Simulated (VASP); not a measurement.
# Electron bands of In₂O₃, by element

In₂O₃, trigonal, space group R3̄c (No. 167); a = 5.487 Å and c = 14.510 Å. Calculated in VASP with the LDA functional and spin–orbit coupling (4 × 4 × 4 k-points). The size of the dots shows how much of each state lies on each element, as shares of the weight projected on atoms.

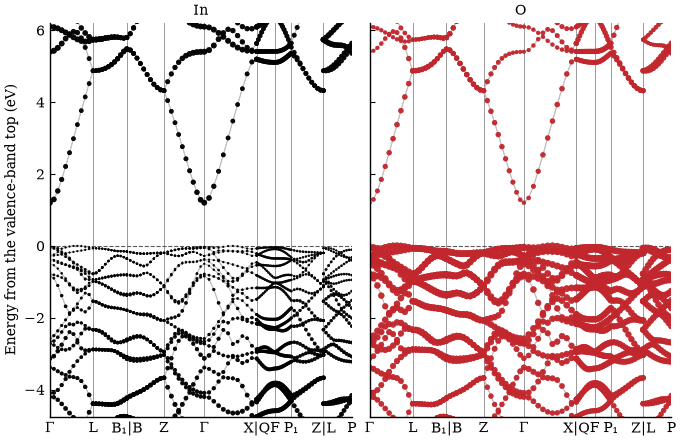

At the valence-band top, between L and Γ (about 36 % of the way from L), 92 % of the weight lies on O and 8 % on In. At the conduction-band bottom, at Γ, 64 % of the weight lies on In and 36 % on O. On the lines shown, the highest filled state is between L and Γ (about 36 % of the way from L), the lowest empty one at Γ. That makes an indirect gap of 1.20 eV. Vertical transitions start at 1.24 eV, at Γ. Another maximum, between X and Γ (about 45 % of the way from X), lies only 1 meV lower. Gaps from LDA tend to fall short of measured ones, often by a third or more.

Run time: 11 min on 8 MPI ranks of AMD EPYC 7R43 (Zen 3), shared host (VASP, SCF and bands, LDA, spin-orbit, In2O3, 10 atoms, k-mesh 4×4×4, cutoff 520 eV).
